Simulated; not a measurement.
Single-point calculation, with input and output: TiRu

The run: single-point calculation of TiRu (2 atoms in the cell). Method and program: DFT r2SCAN, scalar-relativistic, plane waves, PAW, no spin polarisation.

The structure derives from an entry of the Crystallography Open Database. Figures and captions count atoms from 1; the log counts them from 0 in places.

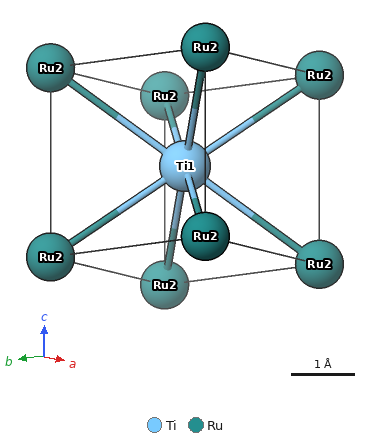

**Figure 1.** The structure (ball-and-stick view of the cell of the calculation, seen at an oblique angle; atoms are numbered from 1 in the order of the input). Near neighbours in the crystal (not all of them lie inside the picture): Ti has 8 Ru at 2.66 Å; Ru has 8 Ti at 2.66 Å.

**Input**
```yaml
crystal:
  lattice:
    - [3.067, 0.0, 0.0]
    - [0.0, 3.067, 0.0]
    - [0.0, 0.0, 3.067]
  atoms:
    - { symbol: Ti, position: [0.5, 0.5, 0.5] }
    - { symbol: Ru, position: [0.0, 0.0, 0.0] }
basis:
  ecutwfc: 500
kpoints:
  mp_grid: { grid: [6, 6, 6] }
hamiltonian:
  xc: r2scan
scf:
  occupations: { method: gaussian, width: 0.1 }
output:
  forces: true
  stress: true
  eigenvalues: true
```

Hardware: 1 thread of Intel Xeon (Sapphire Rapids), 64 GiB of memory available, shared host.

Command:
```bash
dft run input.yaml --threads 1 --pin off --max-ram 2560MiB --backend cpu --events-out ev --progress --plain --runs-dir out
```

**What the program printed**
```
Engine: dft, x86_64-unknown-linux-gnu
Pseudopotentials: kind: paw
Pseudopotential: Ti, paw, valence charge 12, recommended cutoff 500 eV (meta_gga), Ti.paw
Pseudopotential: Ru, paw, valence charge 16, recommended cutoff 500 eV (meta_gga), Ru.paw
Functional definition: r2SCAN
  parameter k0 = 0.174
  parameter k1 = 0.065
  parameter a1 = 4.9479
  exchange = r2scan_x(k0 = k0, k1 = k1, a1 = a1)
  correlation = r2scan_c
Crystal: 2 atoms, lattice volume = 28.850 Å³
Basis set: ecut = 500 eV, 739 PW (Γ), exchange–correlation on 96×96×96 points (64 copies of the dense FFT grid, shifted against one another)
Bands: 18, of which v1, the nominal top of the filled ones, is band 14 counted from 1 (13 counted from 0)
Symmetry: 48 space group operations
Space group: Pm-3m (ITA 221), of the structure as read, at distance tolerance 3.1e-5 Å
k-points: 20 of 216
Non-local potential: Ti, projectors of the file, l = 0: 3, l = 1: 2, l = 2: 3, l = 3: 1
Non-local potential: Ru, projectors of the file, l = 0: 3, l = 1: 2, l = 2: 2, l = 3: 1
PAW form: soft (Blöchl's): semilocal exchange-correlation on the pseudo side does not see the compensation charge
PAW frozen core: Ti, regenerated for the run's functional (the file was generated under x = pbe(κ = 0.804, μ = 0.2195149727645171), c = pbe(β = 0.06672455060314922))
PAW frozen core: Ru, regenerated for the run's functional (the file was generated under x = pbe(κ = 0.804, μ = 0.2195149727645171), c = pbe(β = 0.06672455060314922))
PAW one-centre angular grid: Ti, 590 points (default); XC on 160 Gauss nodes
PAW one-centre angular grid: Ru, 590 points (default); XC on 160 Gauss nodes
Initial density: superposition of atomic densities (neutral atoms: chi_scale 0, normalization atom), corrected by the library's trained network
Initial wavefunctions: pseudopotential atomic-orbital guess
Functional: x = r2scan, c = r2scan; τ floored in thin density (d = 2e-4 eV/Å³)
SCF iter   1: F=—  HF=-8396.727742 eV  |F-HF|=—  |Δ(HF+E_count)|=         —  Δρ=1.96e-2  dr2=1.29e-1  dr2_τ=3.19e-2  ethr=1.77e-3  ⟨swp⟩=4.7  Hψ=1433  notcnv=0
preconditioner: auto → none  [insulator: Δε(μ)=0.147 eV  Ē_g=4.882 eV  σ=0.100 eV  W_gap=0.64  n_scr=6 (ndim 8)  ℏωp=23.9 eV  f_vac=0.000  D(μ)=0.78/eV (n_scr^D=6)  ε∞_Penn≈25.1]
SCF iter   2: F=—  HF=-8396.844223 eV  |F-HF|=—  |Δ(HF+E_count)|=   1.16e-1  Δρ=4.59e-2  dr2=1.00e0  dr2_τ=5.84e-2  ethr=4.61e-4  ⟨swp⟩=2.0  Hψ=783  notcnv=0  defer=1  recentre
SCF iter   3: F=—  HF=-8396.747961 eV  |F-HF|=—  |Δ(HF+E_count)|=   9.63e-2  Δρ=1.16e-2  dr2=4.60e-2  dr2_τ=1.24e-3  ethr=4.61e-4  ⟨swp⟩=2.1  Hψ=640  notcnv=0  defer=1
SCF iter   4: F=—  HF=-8396.742425 eV  |F-HF|=—  |Δ(HF+E_count)|=   5.54e-3  Δρ=3.40e-3  dr2=1.20e-3  dr2_τ=1.69e-4  ethr=1.64e-4  ⟨swp⟩=2.0  Hψ=545  notcnv=0  defer=1
SCF iter   5: F=—  HF=-8396.742777 eV  |F-HF|=—  |Δ(HF+E_count)|=   3.52e-4  Δρ=9.54e-4  dr2=2.38e-4  dr2_τ=1.80e-5  ethr=4.29e-6  ⟨swp⟩=2.5  Hψ=545  notcnv=0  defer=1
SCF iter   6: F=—  HF=-8396.742791 eV  |F-HF|=—  |Δ(HF+E_count)|=   1.40e-5  Δρ=4.10e-4  dr2=7.68e-5  dr2_τ=2.59e-6  ethr=8.48e-7  ⟨swp⟩=1.4  Hψ=439  notcnv=0  defer=1
SCF iter   7: F=—  HF=-8396.742793 eV  |F-HF|=—  |Δ(HF+E_count)|=   1.80e-6  Δρ=7.48e-5  dr2=1.99e-6  dr2_τ=2.26e-7  ethr=2.74e-7  ⟨swp⟩=1.9  Hψ=404  notcnv=0  defer=1
SCF iter   8: F=—  HF=-8396.742793 eV  |F-HF|=—  |Δ(HF+E_count)|=   2.11e-7  Δρ=2.18e-5  dr2=1.99e-7  dr2_τ=6.84e-9  ethr=7.10e-9  ⟨swp⟩=2.0  Hψ=467  notcnv=0  defer=1
SCF iter   9: F=-8396.742793 eV  HF=-8396.742793 eV  |F-HF|=2.46e-9  |Δ(HF+E_count)|=   2.26e-8  Δρ=2.47e-6  dr2=2.82e-9  dr2_τ=7.24e-11  ethr=3.57e-10  ⟨swp⟩=4.0  Hψ=1131  notcnv=0
SCF 1 converged in 9 iterations: F = -8396.742793 eV  dr2 = 2.82e-9
  greatest PAW one-centre occupation: 1.000 electrons in one spin orbital (limit 2), on the Ti atom at site 0 (counted from 0), in its partial waves of l = 1
```

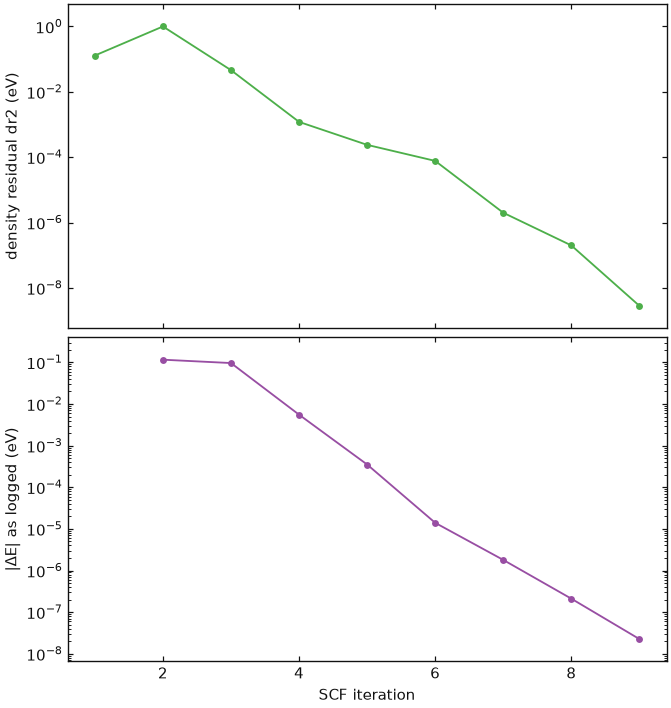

**Figure 2.** Convergence of the self-consistent field: density residual dr2 and size of the energy change against the SCF iteration. The residual comes down, with one marked jump up, by a factor of about 8, at step 2.

```
SCF converged after 9 iterations
Free energy (F): -8396.742793 eV
Harris-Foulkes:  -8396.742793 eV  (|F-HF|=2.46e-9)
Internal energy: -8396.737470 eV  (E = F + TS)
E sigma→0 (E₀):  -8396.740131 eV
Entropy (-TS):   -0.005323 eV (-2.661 meV/atom)
Fermi energy:    19.411832 eV
--- Per-component energies (eV) ---
  E_band       = -239.341860
  E_kinetic    = 788.716453
  E_local      = -2069.696899  (includes V_loc(G=0)·N_el)
  E_nonlocal   = 348.248846
  E_hartree    = 737.487579
  E_xc         = -278.633398
  E_vxc        = -401.919391  (∫ρ·V_xc dr)
  E_paw        = -4535.157414  (= ΣΔE_a)
  E_vpaw       = -407.755198  (= ΣTr[D̂ρ^β])
  E_aug_tail   = 0.000199  (compensation charges beyond the density's cutoff)
  E_vtau       = 28.088379  (kinetic-family band-sum trace: ∫τ·v_τ [+ j·A + Jᵃ·Aᵃ] dr)
  E_ewald      = -3387.138424
  E_core_change = -0.564413  (= ΣΔE_core)
  E_smearing   = -0.005323  (= −TS)
  E_closure    = 0.000000  (closes the sum)
  Σ components = -8396.742793   (vs F -8396.742793, Δ=0.00e0)
--- Forces (eV/Å), atoms counted from 1 ---
  atom   1  Ti     0.00000000     0.00000000     0.00000000
  atom   2  Ru    -0.00000000    -0.00000000    -0.00000000
  max |Σ_I F_I| component: 5.92e-30 eV/Å
--- Stress (GPa, compression-positive) ---
        0.086570       0.000000       0.000000
        0.000000       0.086570       0.000000
        0.000000       0.000000       0.086570
  P = ⅓ Tr σ = 0.0866 GPa (0.866 kbar)
--- Band table (eV; the first three rows and the last of 20) ---
  k-point 0: bands = ["-55.6427", "-40.3071", "-24.8029", "-24.8029", "-24.8029", "-15.3662", "-15.3662", "-15.3662", "11.6134", "14.1125", "14.1125", "17.6319", "17.6319", "17.6319", "20.9683", "20.9683", "22.6182", "22.6182"]
  k-point 1: bands = ["-55.6394", "-40.3029", "-24.8406", "-24.7972", "-24.7972", "-15.4320", "-15.3672", "-15.3672", "12.2007", "14.3978", "14.5288", "17.5335", "17.5335", "17.8151", "20.4404", "21.1479", "21.7563", "21.7563"]
  k-point 2: bands = ["-55.6328", "-40.2945", "-24.9153", "-24.7858", "-24.7858", "-15.5619", "-15.3692", "-15.3692", "13.6446", "15.1507", "15.4380", "17.3699", "17.3699", "18.2635", "19.2229", "20.5099", "20.5099", "21.4294"]
  k-point 19: bands = ["-55.6050", "-40.2416", "-24.9284", "-24.9284", "-24.9284", "-15.5777", "-15.5777", "-15.5777", "15.4960", "15.4960", "15.4960", "17.7670", "17.7670", "17.7670", "19.9472", "19.9472", "22.4140", "22.4140"]
```

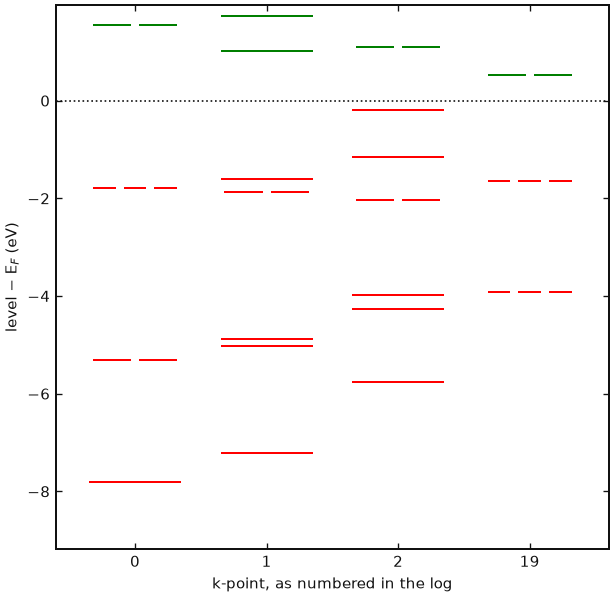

**Figure 3.** Kohn–Sham levels near the Fermi level (dotted) at the few k-points that the log prints; levels within 0.02 eV of each other stand side by side. The system is metallic on the full mesh.

**Summary**

| quantity | value |
| --- | --- |
| outcome | converged |
| space group (tolerance 0.01 Å) | Pm-3m (221) |
| electrons treated | 28 |
| free energy | −8396.7428 eV |
| Fermi energy | 19.412 eV |
| gap on the k-point mesh | none (metallic) |
| pressure | 0.09 GPa |
| largest force (length of the vector) | under 0.001 eV/Å |
| wall time | 1.6 s |
| peak memory | 0.41 GiB |
